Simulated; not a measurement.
# C2H8AlNO2: single points with varied inputs

How do the results and run time of C2H8AlNO2 respond when the settings are drawn wide?

Program: an electronic-structure code, Gaussian basis. Level of theory: the settings change from run to run. These are calculated values, not measurements.

### Step 1. The geometry

An earlier PBE0-D4 in a triple-zeta def2 set relaxation fixed the geometry.

SMILES `C[O][Al]([NH2])[O]C`, 14 atoms, charge 0, spin multiplicity 1.

Atoms are counted from 1 here; the program's logs count them from 0.

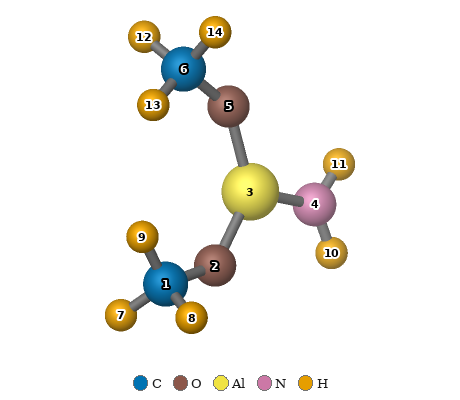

The geometry (carbon blue, oxygen brown, aluminium yellow, nitrogen pink, hydrogen amber); atoms are numbered from 1 in the order of the file.

### Step 2. BHLYP/def2-mTZVP

This run has multiplicity 3, atoms shaken by 0.15 Å, D3(BJ) with three-body dispersion.

File in.yaml:

```yaml
crystal:
  periodic: [false, false, false]
  atoms:
    - {symbol: C, position_ang: [0.173855, 0.676814, 2.224074]}
    - {symbol: O, position_ang: [0.273092, -0.566482, 1.217108]}
    - {symbol: Al, position_ang: [0.318076, -0.772593, -0.292926]}
    - {symbol: N, position_ang: [0.770548, -2.449966, -0.934950]}
    - {symbol: O, position_ang: [-0.363559, 0.197570, -1.494210]}
    - {symbol: C, position_ang: [-0.904181, 1.262781, -1.655796]}
    - {symbol: H, position_ang: [-0.554252, 0.068386, 2.889856]}
    - {symbol: H, position_ang: [1.212475, 0.704843, 2.575408]}
    - {symbol: H, position_ang: [-0.206635, 1.207720, 1.517353]}
    - {symbol: H, position_ang: [0.768154, -3.487537, -0.457036]}
    - {symbol: H, position_ang: [0.533591, -2.682166, -1.558472]}
    - {symbol: H, position_ang: [-1.607720, 1.293788, -2.035473]}
    - {symbol: H, position_ang: [-0.700072, 2.050396, -0.616272]}
    - {symbol: H, position_ang: [-0.130809, 1.757921, -2.284438]}
basis:
  gaussian: {orbitals: def2-mTZVP}
magnetization: {spin_polarized: true, initial_magnetization: 2}
hamiltonian: {xc: {name: BHLYP}, dispersion: d3bjatm}
```

Command:

```bash
> dft run in.yaml --threads 4 --pin off --events-out ev --progress --plain --max-ram 11315MiB
```

Standard output:

```text
Functional definition: BHLYP
  name "BHLYP"
  cite "Becke, J. Chem. Phys. 98, 1372 (1993) doi:10.1063/1.464304"
  cite "Becke, Phys. Rev. A 38, 3098 (1988) doi:10.1103/PhysRevA.38.3098"
  cite "Lee, Yang & Parr, Phys. Rev. B 37, 785 (1988) doi:10.1103/PhysRevB.37.785"
  parameter a = 0.5
  exchange = (1 - a)*b88_x + a*exact_x
  correlation = lyp_c
1566 factors; their error is unknown
mean field evaluation 1: about -14350.4527 eV, gradient 6.8e1 eV
mean field evaluation 2: about -14311.8689 eV, gradient 1.1e2 eV
mean field evaluation 4: about -14369.5500 eV, gradient 6.5e0 eV
mean field evaluation 8: about -14370.0679 eV, gradient 7.0e-1 eV
mean field evaluation 16: about -14370.0865 eV, gradient 1.2e-1 eV
mean field -14370.74554821 eV, -528.1151580556 hartree, gradient 1.7e-5 eV, S^2 2.003998; 2 other end points of the search recorded, 0 dependent functions left out
reference -14370.74576725 eV, -528.1151661053 hartree; 29, 27 occupied and 122, 124 virtual orbitals, 1566 factors
Total energy: -14371.09118609 eV, -528.1278600132 hartree
```

Run time: 7.5 s. Hardware: 4 threads of Arm Neoverse V2, shared host; peak memory 0.56 GiB.

⟨S²⟩ 2.004.

### Step 3. BCCD(T)/cc-pVDZ

This run has charge +1, multiplicity 2.

File in.yaml:

```yaml
crystal:
  periodic: [false, false, false]
  atoms:
    - {symbol: C, position_ang: [0.177164, 0.512477, 2.216653]}
    - {symbol: O, position_ang: [0.397064, -0.547853, 1.343131]}
    - {symbol: Al, position_ang: [0.261889, -0.915398, -0.291277]}
    - {symbol: N, position_ang: [0.723130, -2.528388, -0.808319]}
    - {symbol: O, position_ang: [-0.283380, 0.157512, -1.464440]}
    - {symbol: C, position_ang: [-0.747189, 1.464412, -1.576901]}
    - {symbol: H, position_ang: [-0.580180, 0.242927, 2.961512]}
    - {symbol: H, position_ang: [1.099715, 0.759920, 2.753729]}
    - {symbol: H, position_ang: [-0.165575, 1.421356, 1.706064]}
    - {symbol: H, position_ang: [1.062938, -3.247266, -0.193190]}
    - {symbol: H, position_ang: [0.682810, -2.854196, -1.758511]}
    - {symbol: H, position_ang: [-1.776399, 1.473436, -1.953333]}
    - {symbol: H, position_ang: [-0.736539, 2.004225, -0.621536]}
    - {symbol: H, position_ang: [-0.128447, 2.027536, -2.284582]}
basis:
  gaussian: {orbitals: cc-pVDZ}
total_charge: 1
magnetization: {spin_polarized: true, initial_magnetization: 1}
hamiltonian: {xc: {name: HF}}
correlation: {method: bccd_t}
```

Same command.

Standard output, shortened:

```text
Functional definition: HF
  name "HF"
  cite "Fock, Z. Phys. 61, 126 (1930) doi:10.1007/BF01340294"
  parent pbe
[...]
1176 factors; integrals over basis functions are off by at most 1.3e-3 eV
[...]
mean field -14321.81650880 eV, -526.3170490226 hartree, gradient 2.4e-6 eV, S^2 0.758011; 8 other end points of the search recorded, 0 dependent functions left out
determinant -14321.81650880 eV, -526.3170490226 hartree, with singles and doubles -14346.24779062 eV, -527.2148820692 hartree
determinant -14320.77356763 eV, -526.2787216415 hartree, with singles and doubles -14345.44811112 eV, -527.1854943896 hartree
determinant -14320.77330556 eV, -526.2787120106 hartree, with singles and doubles -14345.44793272 eV, -527.1854878335 hartree
determinant -14320.66561894 eV, -526.2747546001 hartree, with singles and doubles -14345.76999829 eV, -527.1973235252 hartree
[...]
determinant -14321.81650880 eV, -526.3170490226 hartree, with singles and doubles -14346.27079336 eV, -527.2157274042 hartree
determinant -14320.66561894 eV, -526.2747546001 hartree, with singles and doubles -14346.14134117 eV, -527.2109701240 hartree
determinant -14320.66543604 eV, -526.2747478788 hartree, with singles and doubles -14346.14133594 eV, -527.2109699319 hartree
10 core orbitals not correlated: weight in the atoms' cores, before any rotation towards them, 1.000 or more for the frozen orbitals, at most 0.000 for the correlated occupied ones
reference -14321.81650880 eV, -526.3170490226 hartree; 18, 17 occupied and 100, 101 virtual orbitals, 1176 factors
second order -22.83916798 eV of doubles, -0.00000000 eV of singles
cycle   1  -24.36291078 eV  change    9.1e-2 eV  update   2.4e-2
[...]
cycle  10  -24.38002895 eV  change    1.9e-5 eV  update   3.5e-5
perturbative correction -0.69254538 eV, -0.0254505733 hartree
Total energy: -14346.88908313 eV, -527.2384491344 hartree
```

Wall time 6.4 min (4 threads of Arm Neoverse V2, shared host); peak memory 2.5 GiB.

⟨S²⟩ 0.758.

### Step 4. revPBE0/cc-pVTZ-DK

Options: charge +1, multiplicity 2, density fitting with cc-pVTZ-jkfit, D3(BJ) with three-body dispersion, high accuracy.

Changes to in.yaml since step 3:

```diff
@@ -18,6 +18,6 @@
 basis:
-  gaussian: {orbitals: cc-pVDZ}
+  gaussian: {orbitals: cc-pVTZ-DK, fitting: {mean_field: cc-pVTZ-jkfit}}
 total_charge: 1
 magnetization: {spin_polarized: true, initial_magnetization: 1}
-hamiltonian: {xc: {name: HF}}
-correlation: {method: bccd_t}
+hamiltonian: {xc: {name: revPBE0}, dispersion: d3bjatm}
+accuracy: high
```

The command is unchanged.

Standard output, shortened:

```text
Functional definition: revPBE0
  name "revPBE0"
  cite "Zhang & Yang, Phys. Rev. Lett. 80, 890 (1998) doi:10.1103/PhysRevLett.80.890"
  cite "Adamo & Barone, J. Chem. Phys. 110, 6158 (1999) doi:10.1063/1.478522"
  cite "Perdew, Burke & Ernzerhof, Phys. Rev. Lett. 77, 3865 (1996) doi:10.1103/PhysRevLett.77.3865"
[...]
756 factors; integrals over basis functions are off by at most 7.0e-1 eV
[...]
mean field -14394.07039085 eV, -528.9723302124 hartree, gradient 9.5e-8 eV, S^2 0.762307; 8 other end points of the search recorded, 0 dependent functions left out
reference -14394.07039578 eV, -528.9723303937 hartree; 28, 27 occupied and 268, 269 virtual orbitals, 756 factors
Total energy: -14394.58131428 eV, -528.9911063020 hartree
Relativity: scalar
```

Run time: 44 s. Hardware: 4 threads of Arm Neoverse V2, shared host; peak memory 0.91 GiB.

⟨S²⟩ 0.762.

### Step 5. r2SCAN50/def2-SVPD

Changes to in.yaml since step 4:

```diff
@@ -18,6 +18,3 @@
 basis:
-  gaussian: {orbitals: cc-pVTZ-DK, fitting: {mean_field: cc-pVTZ-jkfit}}
-total_charge: 1
-magnetization: {spin_polarized: true, initial_magnetization: 1}
-hamiltonian: {xc: {name: revPBE0}, dispersion: d3bjatm}
-accuracy: high
+  gaussian: {orbitals: def2-SVPD}
+hamiltonian: {xc: {name: r2SCAN50}}
```

The command is unchanged.

Standard output, shortened:

```text
Functional definition: r2SCAN50
  name "r2SCAN50"
  cite "Bursch, Neugebauer, Ehlert & Grimme, J. Chem. Phys. 156, 134105 (2022) doi:10.1063/5.0086040"
  cite "Furness, Kaplan, Ning, Perdew & Sun, J. Phys. Chem. Lett. 11, 8208 (2020) doi:10.1021/acs.jpclett.0c02405"
  cite "Furness, Kaplan, Ning, Perdew & Sun, J. Phys. Chem. Lett. 11, 9248 (2020) doi:10.1021/acs.jpclett.0c03077"
  parent r2scan
[...]
1764 factors; their error is unknown
[...]
mean field -14374.44174326 eV, -528.2509907184 hartree, gradient 4.1e-5 eV, S^2 0.000000; 0 other end points of the search recorded, 0 dependent functions left out
reference -14374.44175349 eV, -528.2509910942 hartree; 28, 28 occupied and 166, 166 virtual orbitals, 1764 factors
Total energy: -14374.44175349 eV, -528.2509910942 hartree
```

It took 6 s on 4 threads of Arm Neoverse V2, shared host; peak memory 0.44 GiB.

### Step 6. r2SCAN/cc-pVTZ-DK

Set apart from the defaults: multiplicity 3, restricted open-shell orbitals, atoms shaken by 0.15 Å, a point charge of -1.00 e beside it.

File in.yaml:

```yaml
crystal:
  periodic: [false, false, false]
  atoms:
    - {symbol: C, position_ang: [0.224306, 0.450466, 2.257252]}
    - {symbol: O, position_ang: [0.376294, -0.642691, 1.266250]}
    - {symbol: Al, position_ang: [0.024873, -1.069188, -0.433511]}
    - {symbol: N, position_ang: [0.717540, -2.704356, -0.755726]}
    - {symbol: O, position_ang: [-0.036895, 0.126573, -1.452451]}
    - {symbol: C, position_ang: [-0.733978, 1.635480, -1.500865]}
    - {symbol: H, position_ang: [-0.698736, 0.143159, 2.975381]}
    - {symbol: H, position_ang: [1.172099, 0.752814, 3.047834]}
    - {symbol: H, position_ang: [-0.050812, 1.504020, 1.602974]}
    - {symbol: H, position_ang: [1.199608, -3.508563, -0.282611]}
    - {symbol: H, position_ang: [0.649456, -2.850384, -1.877114]}
    - {symbol: H, position_ang: [-1.782409, 1.642495, -1.636606]}
    - {symbol: H, position_ang: [-0.801327, 2.059300, -0.483168]}
    - {symbol: H, position_ang: [-0.177176, 2.104665, -2.452173]}
basis:
  gaussian: {orbitals: cc-pVTZ-DK, point_charges: [{charge: -1.00, position_ang: [3.821, -0.325, -0.033]}]}
magnetization: {spin_polarized: false, initial_magnetization: 2}
hamiltonian: {xc: {name: r2SCAN}}
output: {forces: true}
```

Same command.

Standard output, shortened:

```text
Functional definition: r2SCAN
  name "r2SCAN"
  cite "Furness, Kaplan, Ning, Perdew & Sun, J. Phys. Chem. Lett. 11, 8208 (2020) doi:10.1021/acs.jpclett.0c02405"
  cite "Furness, Kaplan, Ning, Perdew & Sun, J. Phys. Chem. Lett. 11, 9248 (2020) doi:10.1021/acs.jpclett.0c03077"
  parent r2scan
[...]
1592 factors; their error is unknown
[...]
mean field -14396.08133554 eV, -529.0462310667 hartree, gradient 3.7e-6 eV, S^2 2.000000; 12 other end points of the search recorded, 0 dependent functions left out
[...]
reference -14396.08135691 eV, -529.0462318520 hartree; 29, 27 occupied and 267, 269 virtual orbitals, 1592 factors
Total energy: -14396.08135691 eV, -529.0462318520 hartree
Relativity: scalar
Atom 0 at     0.224306     0.450466     2.257252 Å, force    -0.469242     1.077287    -0.830018 eV/Å
[...]
Atom 4 at    -0.036895     0.126573    -1.452451 Å, force    -2.008982     7.415366    -3.733710 eV/Å
Atom 5 at    -0.733978     1.635480    -1.500865 Å, force     2.941222    -2.235546    -1.178992 eV/Å
Atom 6 at    -0.698736     0.143159     2.975381 Å, force     1.891253     0.758914    -1.666306 eV/Å
Atom 7 at     1.172099     0.752814     3.047834 Å, force    -2.218862    -1.386171    -2.602091 eV/Å
Atom 8 at    -0.050812     1.504020     1.602974 Å, force     0.640196    -2.780776     2.084112 eV/Å
Atom 9 at     1.199608    -3.508563    -0.282611 Å, force    -0.256762     0.995896    -0.518504 eV/Å
Atom 10 at     0.649456    -2.850384    -1.877114 Å, force     0.358726    -0.043948     2.998362 eV/Å
Atom 11 at    -1.782409     1.642495    -1.636606 Å, force    -1.314461    -1.147504    -1.235834 eV/Å
Atom 12 at    -0.801327     2.059300    -0.483168 Å, force     1.731091     0.234283    -0.437026 eV/Å
Atom 13 at    -0.177176     2.104665    -2.452173 Å, force    -1.147468    -0.596954     2.883274 eV/Å
Dipole moment:     0.746975    -0.030327     0.116905 e Å
```

It took 82 s on 4 threads of Arm Neoverse V2, shared host; peak memory 1.2 GiB.

Largest force 8.542 eV/Å, dipole 3.63 D.

[end of part 1 of 2]
